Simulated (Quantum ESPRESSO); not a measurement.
# BaF₂: zone-centre modes as displacements

Frankdicksonite (BaF₂, space group Fm3̄m, No. 225), with a = 6.060 Å. The arrows show how the atoms move in two of the vibrations at the zone centre; half a period later all arrows turn round. Modes computed with LDA in Quantum ESPRESSO (a plane-wave cutoff of 1143 eV and 8 × 8 × 8 k-points), at the computed lattice constants.

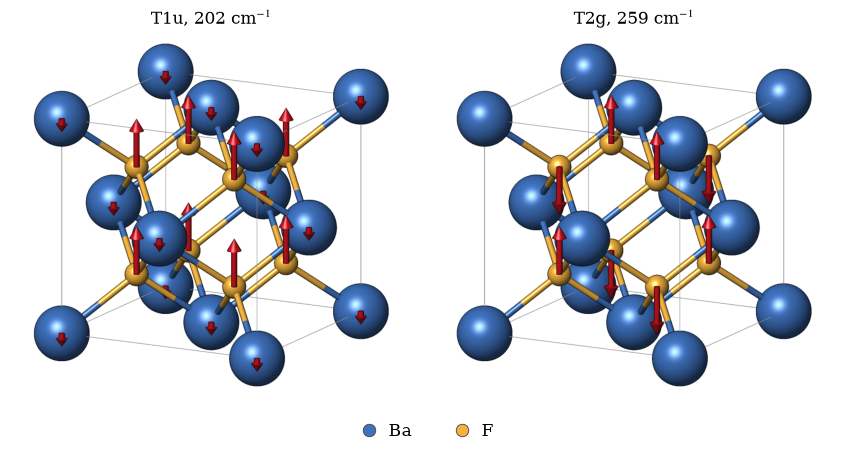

The T1u mode at 202 cm⁻¹ is threefold, so the motion can also point elsewhere; in it F has 78 % of the kinetic energy. It absorbs infrared light. The T2g mode at 259 cm⁻¹ is threefold, so the motion can also point elsewhere; in it the Ba atom stays at rest and the F atoms move. It absorbs no infrared light. The electric field that a polar vibration sets up near the zone centre splits off a longitudinal mode at a higher frequency, which isn't drawn here.

Wall times in the study that this comes from, which may hold more runs than are used here (LDA, BaF2, 3 atoms, k-mesh 8×8×8, cutoff 84 Ry), on shared hosts:

| program | run | hardware | wall time |
| --- | --- | --- | --- |
| Quantum ESPRESSO's pw.x | SCF | 4 MPI ranks of Intel Xeon Platinum 8375C at 2.90GHz (Ice Lake) | 10 s |
| Quantum ESPRESSO's ph.x | phonons by linear response | 4 MPI ranks of Intel Xeon Platinum 8375C at 2.90GHz (Ice Lake) | 3.5 min |
| Quantum ESPRESSO's dynmat.x | zone-centre modes, IR and Raman | 1 thread of Intel Xeon Platinum 8375C at 2.90GHz (Ice Lake) | 0.58 s |

Each time is that of one step. Some steps read the files of earlier runs, which need not all be listed here.

[This study's Quantum ESPRESSO runs used version 7.5.]
